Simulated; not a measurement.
# Magnetic order in a calculation of LiVSi₂O₆

LiVSi₂O₆ in the monoclinic space group C2/c. Collinear spins, PBEsol+U. Red arrows stand for moments up, blue ones for moments down; the arrows' direction in space is only a way to draw them. Other atoms are drawn small. Thin lines mark a cell that repeats in the calculation.

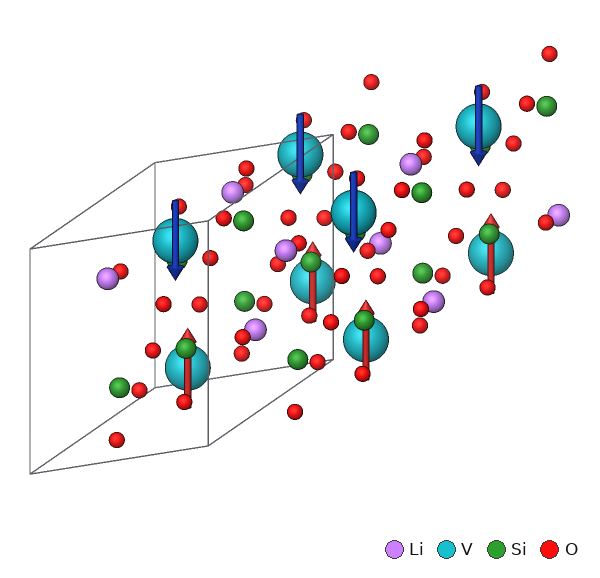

The V atoms carry 1.48 μB each, as the program attributes them to the atoms. Counted once each, as many moments point up as down, so the order is antiferromagnetic; the picture shows some atoms more than once. Seen from any one V atom, both V at 3.11 Å are antiparallel; both V at 5.31 Å are parallel; both V at 5.36 Å are antiparallel. Whether this order is the lowest in energy takes runs of other orders to tell.

Run time: 2.9 s on 1 × NVIDIA GB200 (shared by up to 2 runs) with 32 threads of Arm Neoverse V2, shared host (SCF, PBEsol+U, spin-polarised, LiVSi2O6, 20 atoms, k-mesh 4×4×6, cutoff 420 eV).
